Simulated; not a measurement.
# The crystal structure of MoTe₂

MoTe₂, hexagonal, space group P6̄m2 (No. 187), a = 3.466 Å and c = 17.520 Å. Cell and atoms were relaxed with LDA.

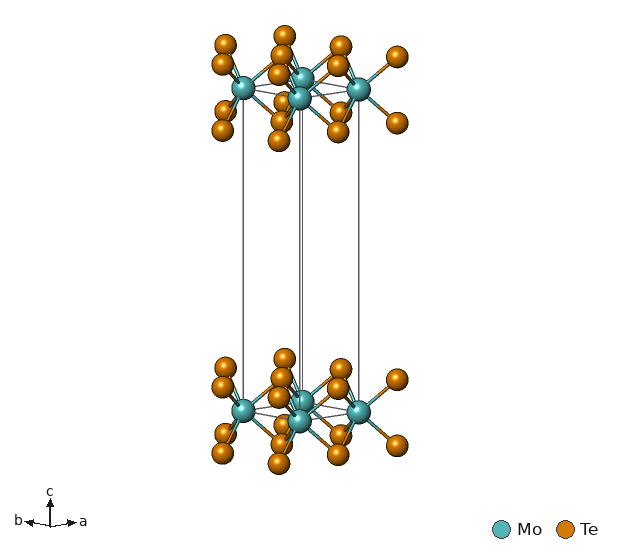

Thin lines mark the conventional cell. Atoms beyond the cell are drawn where they complete the neighbours of those inside.

**By how many Te atoms is Mo surrounded, and in which shape?** Six Te, at the corners of a trigonal prism, 2.69 Å away.

**And seen from Te: to which atoms is it bound?** To three Mo.

**Which formula do these two numbers give?** Each Mo has 6 bonds to Te and each Te has 3 to Mo, so there are 6/3 = 2 Te for each Mo: MoTe₂.

The run (cell relaxation, LDA, Te2Mo, 3 atoms, k-mesh 9×9×2, cutoff 420 eV) took 38 s on 2 threads of Arm Neoverse V2, shared host.
